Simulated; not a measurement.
## Run report: Ti₄CuTe₈, geometry relaxation (part 1 of 2)

System: Ti₄CuTe₈ (P-3m1, 13 atoms in the cell).
Method: DFT r2SCAN, scalar-relativistic, plane waves, PAW, no spin polarisation.

The structure derives from an entry of the Crystallography Open Database. It belongs to a series of runs on one base structure; here: 1 Cu put on empty site 1 of 4 host cells, relaxed.

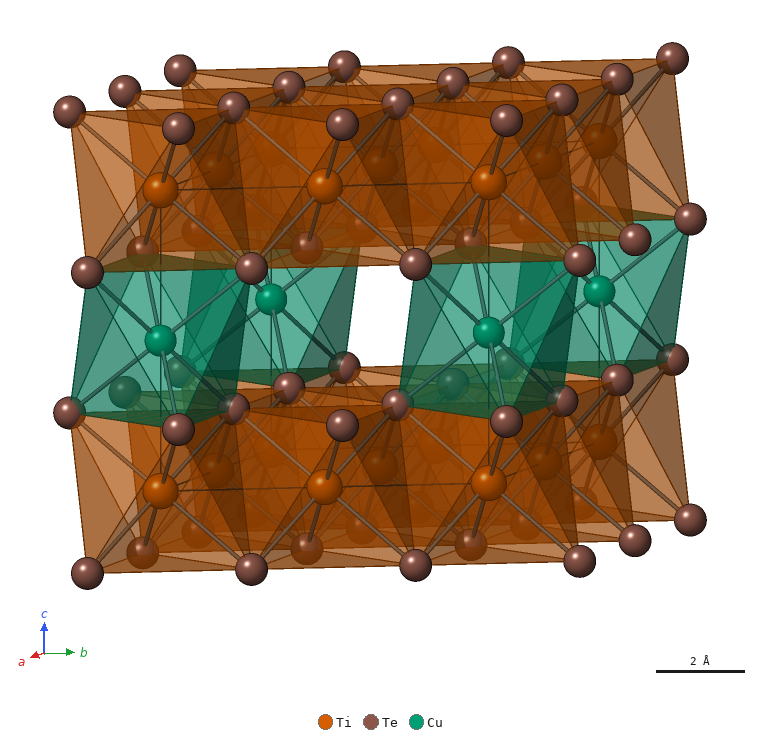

The structure as given in the input (polyhedral view of the cell of the calculation, seen slightly off an axis; polyhedra are completed across the faces of the cell).

**Input**
```yaml
crystal:
  lattice:
    - [7.5997517242, 0.0, 0.0]
    - [-3.7998758621, 6.5815780556, 0.0]
    - [0.0, 0.0, 6.908026227]
  atoms:
    - { symbol: Ti, position: [0.0, 0.5, 0.0] }
    - { symbol: Ti, position: [0.0, 0.0, 0.0] }
    - { symbol: Ti, position: [0.5, 0.5, 0.0] }
    - { symbol: Ti, position: [0.5, 0.0, 0.0] }
    - { symbol: Te, position: [0.3333333333, 0.1666666667, 0.2460729476] }
    - { symbol: Te, position: [0.3333333333, 0.6666666667, 0.2460729476] }
    - { symbol: Te, position: [0.8333333333, 0.1666666667, 0.2460729476] }
    - { symbol: Te, position: [0.8333333333, 0.6666666667, 0.2460729476] }
    - { symbol: Te, position: [0.1666666667, 0.3333333333, 0.7539270524] }
    - { symbol: Te, position: [0.1666666667, 0.8333333333, 0.7539270524] }
    - { symbol: Te, position: [0.6666666667, 0.3333333333, 0.7539270524] }
    - { symbol: Te, position: [0.6666666667, 0.8333333333, 0.7539270524] }
    - { symbol: Cu, position: [0.0, 0.0, 0.5] }
basis:
  ecutwfc: 500
kpoints:
  mp_grid: { grid: [3, 3, 4] }
hamiltonian:
  xc: r2scan
scf:
  occupations: { method: gaussian, width: 0.1 }
output:
  forces: true
  stress: true
  eigenvalues: true
relax:
  adjacent_minimum: "off"
  f_tol: 0.0325
  max_steps: 70
  cell: { stress_tol: 0.24 }
```

Machine: 2 threads of Intel Xeon @ 2.50GHz (Skylake/Cascade Lake), 16 GiB of memory available, shared host.

Command:
```bash
dft run input.yaml --threads 2 --pin off --max-ram 5120MiB --backend cpu --events-out ev --progress --plain --runs-dir out
```

**The program's output**
```
Engine: dft, x86_64-unknown-linux-gnu
Pseudopotentials: kind: paw
Pseudopotential: Ti, paw, valence charge 12, recommended cutoff 500 eV (meta_gga), Ti.paw
Pseudopotential: Te, paw, valence charge 16, recommended cutoff 500 eV (meta_gga), Te.paw
Pseudopotential: Cu, paw, valence charge 19, recommended cutoff 500 eV (meta_gga), Cu.paw
Functional definition: r2SCAN
  parameter k0 = 0.174
  parameter k1 = 0.065
  parameter a1 = 4.9479
  exchange = r2scan_x(k0 = k0, k1 = k1, a1 = a1)
  correlation = r2scan_c
Crystal: 13 atoms, lattice volume = 345.528 Å³
Basis set: ecut = 500 eV, 8803 PW (Γ), exchange–correlation on 240×240×216 points (64 copies of the dense FFT grid, shifted against one another)
Bands: 117, of which v1, the nominal top of the filled ones, is band 98 counted from 1 (97 counted from 0)
Symmetry: 12 space group operations
Space group: P-3m1 (ITA 164), of the structure as read, at distance tolerance 7.0e-5 Å
k-points: 10 of 36
Non-local potential: Ti, projectors of the file, l = 0: 3, l = 1: 2, l = 2: 3, l = 3: 1
Non-local potential: Te, projectors of the file, l = 0: 2, l = 1: 2, l = 2: 2, l = 3: 2
Non-local potential: Cu, projectors of the file, l = 0: 3, l = 1: 2, l = 2: 3, l = 3: 1
PAW form: soft (Blöchl's): semilocal exchange-correlation on the pseudo side does not see the compensation charge
PAW frozen core: Ti, regenerated for the run's functional (the file was generated under x = pbe(κ = 0.804, μ = 0.2195149727645171), c = pbe(β = 0.06672455060314922))
PAW frozen core: Te, regenerated for the run's functional (the file was generated under x = pbe(κ = 0.804, μ = 0.2195149727645171), c = pbe(β = 0.06672455060314922))
PAW frozen core: Cu, regenerated for the run's functional (the file was generated under x = pbe(κ = 0.804, μ = 0.2195149727645171), c = pbe(β = 0.06672455060314922))
PAW one-centre angular grid: Ti, 590 points (default); XC on 160 Gauss nodes
PAW one-centre angular grid: Te, 590 points (default); XC on 160 Gauss nodes
PAW one-centre angular grid: Cu, 590 points (default); XC on 160 Gauss nodes
Initial density: superposition of atomic densities (neutral atoms: chi_scale 0, normalization atom), corrected by the library's trained network
Initial wavefunctions: pseudopotential atomic-orbital guess
Functional: x = r2scan, c = r2scan; τ floored in thin density (d = 2e-4 eV/Å³)
SCF iter   1: F=—  HF=-72616.856348 eV  |F-HF|=—  |Δ(HF+E_count)|=         —  Δρ=2.25e-2  dr2=2.87e0  dr2_τ=7.81e-2  ethr=1.77e-3  ⟨swp⟩=6.7  Hψ=4344  notcnv=0
preconditioner: auto → LDOS  [metal: Δε(μ)=0.062 eV  Ē_g=6.609 eV  σ=0.100 eV  W_gap=0.34  n_scr=82 (ndim 8)  ℏωp=17.3 eV  f_vac=0.038  D(μ)=5.00/eV (n_scr^D=20)  β→1.0]
SCF iter   2: F=—  HF=-72617.258714 eV  |F-HF|=—  |Δ(HF+E_count)|=   4.02e-1  Δρ=3.68e-2  dr2=6.44e0  dr2_τ=1.94e-1  ethr=1.47e-3  ⟨swp⟩=3.0  Hψ=2524  notcnv=0  defer=89  recentre
SCF iter   3: F=—  HF=-72616.794510 eV  |F-HF|=—  |Δ(HF+E_count)|=   4.64e-1  Δρ=8.63e-3  dr2=3.11e-1  dr2_τ=1.14e-3  ethr=1.47e-3  ⟨swp⟩=2.9  Hψ=1963  notcnv=0  defer=90
SCF iter   4: F=—  HF=-72616.765734 eV  |F-HF|=—  |Δ(HF+E_count)|=   2.88e-2  Δρ=2.38e-3  dr2=3.28e-2  dr2_τ=4.99e-4  ethr=1.60e-4  ⟨swp⟩=2.2  Hψ=1469  notcnv=0  defer=85
SCF iter   5: F=—  HF=-72616.764455 eV  |F-HF|=—  |Δ(HF+E_count)|=   1.28e-3  Δρ=6.58e-4  dr2=3.95e-3  dr2_τ=8.29e-5  ethr=1.68e-5  ⟨swp⟩=1.8  Hψ=1370  notcnv=0  defer=85
SCF iter   6: F=—  HF=-72616.763904 eV  |F-HF|=—  |Δ(HF+E_count)|=   5.50e-4  Δρ=2.69e-4  dr2=2.83e-4  dr2_τ=4.22e-6  ethr=2.02e-6  ⟨swp⟩=2.0  Hψ=2052  notcnv=0  defer=85
SCF iter   7: F=—  HF=-72616.763885 eV  |F-HF|=—  |Δ(HF+E_count)|=   1.97e-5  Δρ=8.33e-5  dr2=2.46e-5  dr2_τ=3.14e-7  ethr=1.45e-7  ⟨swp⟩=2.0  Hψ=1270  notcnv=0  defer=85
SCF iter   8: F=—  HF=-72616.764013 eV  |F-HF|=—  |Δ(HF+E_count)|=   1.28e-4  Δρ=2.99e-5  dr2=3.76e-6  dr2_τ=5.95e-8  ethr=1.26e-8  ⟨swp⟩=2.0  Hψ=1404  notcnv=0  defer=85
SCF iter   9: F=—  HF=-72616.764012 eV  |F-HF|=—  |Δ(HF+E_count)|=   1.51e-7  Δρ=8.25e-6  dr2=4.01e-7  dr2_τ=4.63e-9  ethr=1.93e-9  ⟨swp⟩=2.0  Hψ=1281  notcnv=0  defer=85
SCF iter  10: F=-72616.764012 eV  HF=-72616.764012 eV  |F-HF|=2.91e-9  |Δ(HF+E_count)|=   1.65e-8  Δρ=1.34e-6  dr2=6.13e-9  dr2_τ=2.32e-10  ethr=5.13e-11  ⟨swp⟩=11.0  Hψ=4890  notcnv=0
SCF 1 converged in 10 iterations: F = -72616.764012 eV  dr2 = 6.13e-9
  greatest PAW one-centre occupation: 1.001 electrons in one spin orbital (limit 2), on the Ti atom at site 1 (counted from 0), in its partial waves of l = 1
relax step   1: F+E_penalty+E_count = -72616.76401239 eV  Δ(F+E_penalty+E_count) = +0.000e0 eV  max|allowed force component| = 1.879e-1 eV/Å  Δτ_max = 0.0000 Å  P = -0.017 GPa  Ω = 345.528 Å³  (10 SCF iters, dr2 threshold 1.00e-7 eV, accepted)
Crystal: 13 atoms, lattice volume = 336.544 Å³
Basis set: ecut = 500 eV, 8521 PW (Γ), exchange–correlation on 240×240×216 points (64 copies of the dense FFT grid, shifted against one another)
Initial density: handed on by an earlier stage of this run
Initial wavefunctions: those handed on with the density
iter 1 solved again at ethr=1.47e-4 eV; its pass at ethr=3.10e-3 eV (dr2=2.87e-1 eV) is discarded
SCF iter   1: F=—  HF=-72616.510545 eV  |F-HF|=—  |Δ(HF+E_count)|=         —  Δρ=7.10e-3  dr2=2.86e-1  dr2_τ=6.79e-1  ethr=1.47e-4  ⟨swp⟩=2.0  Hψ=5156  notcnv=0
preconditioner: auto → LDOS  [metal: Δε(μ)=0.084 eV  Ē_g=6.248 eV  σ=0.100 eV  W_gap=0.43  n_scr=70 (ndim 8)  ℏωp=17.5 eV  f_vac=0.017  D(μ)=5.69/eV (n_scr^D=26)  β→1.0]
SCF iter   2: F=—  HF=-72616.795463 eV  |F-HF|=—  |Δ(HF+E_count)|=   2.85e-1  Δρ=5.43e-3  dr2=1.98e-1  dr2_τ=5.46e-3  ethr=1.46e-4  ⟨swp⟩=2.1  Hψ=2342  notcnv=0
SCF iter   3: F=—  HF=-72616.767959 eV  |F-HF|=—  |Δ(HF+E_count)|=   2.75e-2  Δρ=1.72e-3  dr2=8.63e-3  dr2_τ=1.53e-4  ethr=1.02e-4  ⟨swp⟩=2.0  Hψ=2120  notcnv=0  defer=12
SCF iter   4: F=—  HF=-72616.767988 eV  |F-HF|=—  |Δ(HF+E_count)|=   2.95e-5  Δρ=1.11e-3  dr2=2.87e-3  dr2_τ=5.03e-5  ethr=4.42e-6  ⟨swp⟩=2.0  Hψ=2214  notcnv=0  defer=12
SCF iter   5: F=—  HF=-72616.767505 eV  |F-HF|=—  |Δ(HF+E_count)|=   4.83e-4  Δρ=1.29e-4  dr2=6.55e-5  dr2_τ=4.99e-6  ethr=1.47e-6  ⟨swp⟩=2.0  Hψ=2115  notcnv=0  defer=12
SCF iter   6: F=—  HF=-72616.767693 eV  |F-HF|=—  |Δ(HF+E_count)|=   1.88e-4  Δρ=1.16e-4  dr2=3.19e-5  dr2_τ=3.38e-7  ethr=3.36e-8  ⟨swp⟩=2.0  Hψ=2062  notcnv=0  defer=12
SCF iter   7: F=—  HF=-72616.767696 eV  |F-HF|=—  |Δ(HF+E_count)|=   3.58e-6  Δρ=4.52e-5  dr2=5.40e-6  dr2_τ=2.15e-7  ethr=1.64e-8  ⟨swp⟩=2.0  Hψ=1382  notcnv=0  defer=12
SCF iter   8: F=-72616.767697 eV  HF=-72616.767697 eV  |F-HF|=1.04e-7  |Δ(HF+E_count)|=   4.15e-7  Δρ=8.28e-6  dr2=1.74e-7  dr2_τ=5.31e-9  ethr=6.67e-10  ⟨swp⟩=9.5  Hψ=4987  notcnv=0
SCF 2 converged in 8 iterations: F = -72616.767697 eV  dr2 = 1.74e-7
  greatest PAW one-centre occupation: 1.001 electrons in one spin orbital (limit 2), on the Ti atom at site 2 (counted from 0), in its partial waves of l = 1
relax step   2: F+E_penalty+E_count = -72616.76769700 eV  Δ(F+E_penalty+E_count) = -3.685e-3 eV  max|allowed force component| = 2.900e-1 eV/Å  Δτ_max = 0.1095 Å  P = -0.457 GPa  Ω = 336.544 Å³  energy of the carried Pulay correction = +2.208e-3 eV  (8 SCF iters, dr2 threshold 1.30e-6 eV, accepted)
Crystal: 13 atoms, lattice volume = 340.515 Å³
Basis set: ecut = 500 eV, 8593 PW (Γ), exchange–correlation on 240×240×216 points (64 copies of the dense FFT grid, shifted against one another)
iter 1 solved again at ethr=4.66e-5 eV; its pass at ethr=3.10e-3 eV (dr2=9.09e-2 eV) is discarded
SCF iter   1: F=—  HF=-72616.694578 eV  |F-HF|=—  |Δ(HF+E_count)|=         —  Δρ=3.44e-3  dr2=9.80e-2  dr2_τ=1.62e-1  ethr=4.66e-5  ⟨swp⟩=1.0  Hψ=5011  notcnv=0
preconditioner: auto → LDOS  [metal: Δε(μ)=0.071 eV  Ē_g=6.271 eV  σ=0.100 eV  W_gap=0.38  n_scr=70 (ndim 8)  ℏωp=17.4 eV  f_vac=0.026  D(μ)=5.32/eV (n_scr^D=26)  β→1.0]
SCF iter   2: F=—  HF=-72616.828480 eV  |F-HF|=—  |Δ(HF+E_count)|=   1.34e-1  Δρ=2.48e-3  dr2=5.14e-2  dr2_τ=2.21e-3  ethr=4.66e-5  ⟨swp⟩=2.3  Hψ=1956  notcnv=0
SCF iter   3: F=—  HF=-72616.822609 eV  |F-HF|=—  |Δ(HF+E_count)|=   5.87e-3  Δρ=7.28e-4  dr2=3.15e-3  dr2_τ=1.09e-4  ethr=2.64e-5  ⟨swp⟩=2.0  Hψ=1467  notcnv=0
SCF iter   4: F=—  HF=-72616.822401 eV  |F-HF|=—  |Δ(HF+E_count)|=   2.08e-4  Δρ=2.05e-4  dr2=1.73e-4  dr2_τ=8.42e-6  ethr=1.62e-6  ⟨swp⟩=2.0  Hψ=1433  notcnv=0
SCF iter   5: F=—  HF=-72616.822571 eV  |F-HF|=—  |Δ(HF+E_count)|=   1.70e-4  Δρ=9.89e-5  dr2=2.23e-5  dr2_τ=4.16e-7  ethr=8.86e-8  ⟨swp⟩=2.0  Hψ=2137  notcnv=0
SCF iter   6: F=—  HF=-72616.822568 eV  |F-HF|=—  |Δ(HF+E_count)|=   2.04e-6  Δρ=5.03e-5  dr2=5.88e-6  dr2_τ=8.60e-8  ethr=1.14e-8  ⟨swp⟩=2.0  Hψ=2147  notcnv=0
SCF iter   7: F=-72616.822569 eV  HF=-72616.822569 eV  |F-HF|=2.76e-7  |Δ(HF+E_count)|=   4.35e-7  Δρ=1.70e-5  dr2=6.60e-7  dr2_τ=1.44e-8  ethr=6.67e-10  ⟨swp⟩=4.2  Hψ=4491  notcnv=0
SCF 3 converged in 7 iterations: F = -72616.822569 eV  dr2 = 6.60e-7
relax step   3: F+E_penalty+E_count = -72616.82256865 eV  Δ(F+E_penalty+E_count) = -5.487e-2 eV  max|allowed force component| = 4.261e-2 eV/Å  Δτ_max = 0.0554 Å  P = -0.233 GPa  Ω = 340.515 Å³  energy of the carried Pulay correction = +1.225e-3 eV  (7 SCF iters, dr2 threshold 1.30e-6 eV, accepted)
Crystal: 13 atoms, lattice volume = 338.975 Å³
Basis set: ecut = 500 eV, 8569 PW (Γ), exchange–correlation on 240×240×216 points (64 copies of the dense FFT grid, shifted against one another)
iter 1 solved again at ethr=5.01e-6 eV; its pass at ethr=3.10e-3 eV (dr2=9.77e-3 eV) is discarded
SCF iter   1: F=—  HF=-72616.822404 eV  |F-HF|=—  |Δ(HF+E_count)|=         —  Δρ=1.04e-3  dr2=9.84e-3  dr2_τ=3.45e-3  ethr=5.01e-6  ⟨swp⟩=2.0  Hψ=4832  notcnv=0
preconditioner: auto → LDOS  [metal: Δε(μ)=0.068 eV  Ē_g=6.275 eV  σ=0.100 eV  W_gap=0.37  n_scr=70 (ndim 8)  ℏωp=17.5 eV  f_vac=0.024  D(μ)=5.25/eV (n_scr^D=26)  β→1.0]
SCF iter   2: F=—  HF=-72616.826605 eV  |F-HF|=—  |Δ(HF+E_count)|=   4.20e-3  Δρ=1.15e-3  dr2=1.33e-2  dr2_τ=3.73e-4  ethr=5.01e-6  ⟨swp⟩=2.0  Hψ=1467  notcnv=0
SCF iter   3: F=—  HF=-72616.825283 eV  |F-HF|=—  |Δ(HF+E_count)|=   1.32e-3  Δρ=2.78e-4  dr2=6.69e-4  dr2_τ=2.16e-6  ethr=5.01e-6  ⟨swp⟩=2.0  Hψ=1275  notcnv=0
SCF iter   4: F=—  HF=-72616.825234 eV  |F-HF|=—  |Δ(HF+E_count)|=   4.82e-5  Δρ=6.95e-5  dr2=1.15e-5  dr2_τ=5.56e-7  ethr=3.43e-7  ⟨swp⟩=2.0  Hψ=1449  notcnv=0
SCF iter   5: F=—  HF=-72616.825374 eV  |F-HF|=—  |Δ(HF+E_count)|=   1.40e-4  Δρ=4.94e-5  dr2=5.60e-6  dr2_τ=4.34e-8  ethr=5.90e-9  ⟨swp⟩=2.0  Hψ=2147  notcnv=0
SCF iter   6: F=-72616.825373 eV  HF=-72616.825373 eV  |F-HF|=1.58e-7  |Δ(HF+E_count)|=   9.73e-7  Δρ=9.15e-6  dr2=2.43e-7  dr2_τ=6.67e-9  ethr=1.40e-10  ⟨swp⟩=5.2  Hψ=5506  notcnv=0
SCF 4 converged in 6 iterations: F = -72616.825373 eV  dr2 = 2.43e-7
relax step   4: F+E_penalty+E_count = -72616.82537292 eV  Δ(F+E_penalty+E_count) = -2.804e-3 eV  max|allowed force component| = 6.415e-3 eV/Å  Δτ_max = 0.0079 Å  P = -0.025 GPa  Ω = 338.975 Å³  energy of the carried Pulay correction = +1.605e-3 eV  (6 SCF iters, dr2 threshold 2.72e-7 eV, accepted)
Basis set: ecut = 500 eV, 8569 PW (Γ), exchange–correlation on 240×240×200 points (64 copies of the dense FFT grid, shifted against one another)
Initial wavefunctions: pseudopotential atomic-orbital guess (no wavefunctions were taken with the density)
iter 1 solved again at ethr=1.77e-7 eV; its pass at ethr=3.10e-3 eV (dr2=3.45e-4 eV) is discarded
SCF iter   1: F=—  HF=-72616.824376 eV  |F-HF|=—  |Δ(HF+E_count)|=         —  Δρ=4.51e-5  dr2=8.00e-7  dr2_τ=5.94e-6  ethr=1.77e-7  ⟨swp⟩=4.0  Hψ=7371  notcnv=0
preconditioner: auto → LDOS  [metal: Δε(μ)=0.067 eV  Ē_g=6.286 eV  σ=0.100 eV  W_gap=0.36  n_scr=70 (ndim 8)  ℏωp=17.5 eV  f_vac=0.025  D(μ)=5.27/eV (n_scr^D=26)  β→1.0]
SCF iter   2: F=—  HF=-72616.824131 eV  |F-HF|=—  |Δ(HF+E_count)|=   2.45e-4  Δρ=4.25e-5  dr2=4.25e-6  dr2_τ=1.85e-8  ethr=4.11e-10  ⟨swp⟩=2.2  Hψ=2171  notcnv=0
SCF iter   3: F=—  HF=-72616.824130 eV  |F-HF|=—  |Δ(HF+E_count)|=   6.99e-7  Δρ=1.30e-5  dr2=3.02e-7  dr2_τ=2.42e-9  ethr=4.11e-10  ⟨swp⟩=2.1  Hψ=2148  notcnv=0
SCF iter   4: F=—  HF=-72616.824130 eV  |F-HF|=—  |Δ(HF+E_count)|=   7.89e-8  Δρ=3.35e-6  dr2=2.41e-8  dr2_τ=4.53e-10  ethr=1.55e-10  ⟨swp⟩=2.0  Hψ=2142  notcnv=0
SCF iter   5: F=—  HF=-72616.824130 eV  |F-HF|=—  |Δ(HF+E_count)|=   5.20e-9  Δρ=1.15e-6  dr2=3.08e-9  dr2_τ=5.93e-11  ethr=1.24e-11  ⟨swp⟩=2.0  Hψ=2138  notcnv=0
SCF iter   6: F=-72616.824130 eV  HF=-72616.824130 eV  |F-HF|=2.91e-11  |Δ(HF+E_count)|=  5.82e-10  Δρ=1.81e-7  dr2=8.33e-11  dr2_τ=2.89e-12  ethr=1.54e-12  ⟨swp⟩=5.3  Hψ=4014  notcnv=0
SCF 5 converged in 6 iterations: F = -72616.824130 eV  dr2 = 8.33e-11
relax step   5: F+E_penalty+E_count = -72616.82412987 eV  Δ(F+E_penalty+E_count) = +1.243e-3 eV  max|allowed force component| = 6.313e-3 eV/Å  Δτ_max = 0.0000 Å  P = -0.027 GPa  Ω = 338.975 Å³  stress off target by 6.75e-2 GPa  SCF on the basis re-selected at this cell (its energy is not comparable with the rows above)  (6 SCF iters)
```

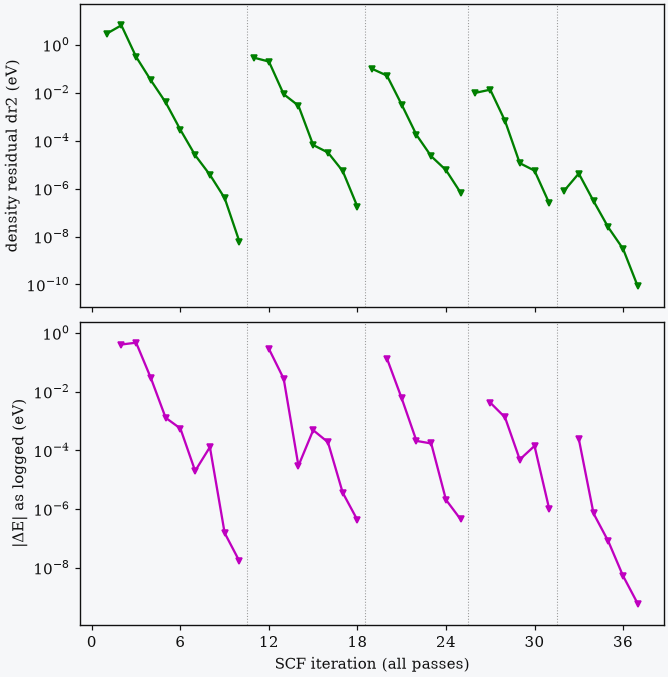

Convergence of the self-consistent field: density residual dr2 and size of the energy change against the SCF iteration. The dotted lines part the SCF passes of the relaxation: geometry steps, rejected trials and re-solves on a re-selected basis. The 5 passes take 6 to 10 iterations each, 37 in all.

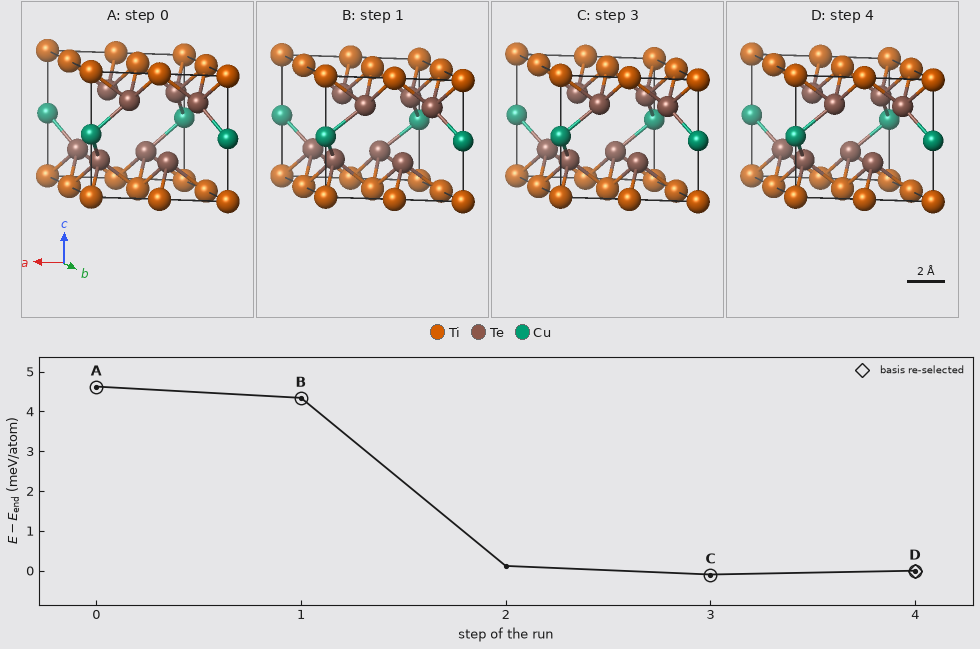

Frames of the relaxation (ball-and-stick view of the cell of the calculation, seen at an oblique angle) above the curves, on which the letters mark them (the first geometry is step 0 here and step 1 in the log).

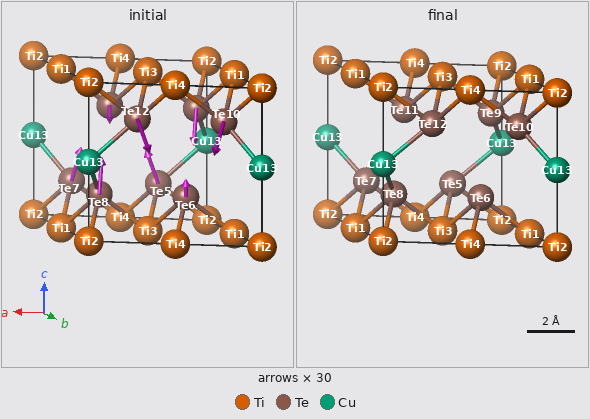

Before (left) and after (right) the relaxation, at one scale (ball-and-stick view of the cell of the calculation, seen at an oblique angle). The pink arrows give the displacements (without the part carried along by the change of the cell), magnified 30 times. The largest moves relative to the cell, 0.055 Å, are those of Te5, Te7, Te8, Te9, Te10 and Te12. Ti and Cu stay in place. Cell: a = b 7.600 → 7.639 Å (+0.5 %), c 6.908 → 6.708 Å (−2.9 %). Volume −1.9 %. Among the contacts that change: Te10–Cu13 2.809 → 2.770 Å, Ti2–Te10 2.775 → 2.801 Å, Ti1–Te11 2.775 → 2.771 Å. Among the angles that change: Te5–Cu13–Te7 85.1° → 88.1°, Te5–Cu13–Te9 94.9° → 91.9°, Ti2–Te9–Cu13 76.4° → 74.0°. The space group stays P-3m1 (No. 164). The energy falls by 4.7 meV per atom in 3 geometry steps. The largest force component goes from 0.19 to 0.0063 eV/Å. The pressure goes from −0.02 to −0.03 GPa. A last SCF at the same geometry on a re-selected plane-wave basis shifts the energy by +0.1 meV per atom. (Atoms are counted from 1 in the order of the input.)

Time and hardware: the r2SCAN cell relaxation behind this (13 atoms in its input) took 2.4 min of wall time on 2 threads of Intel Xeon Platinum 8259CL (Skylake/Cascade Lake). The machine was shared, and the program was a development build.
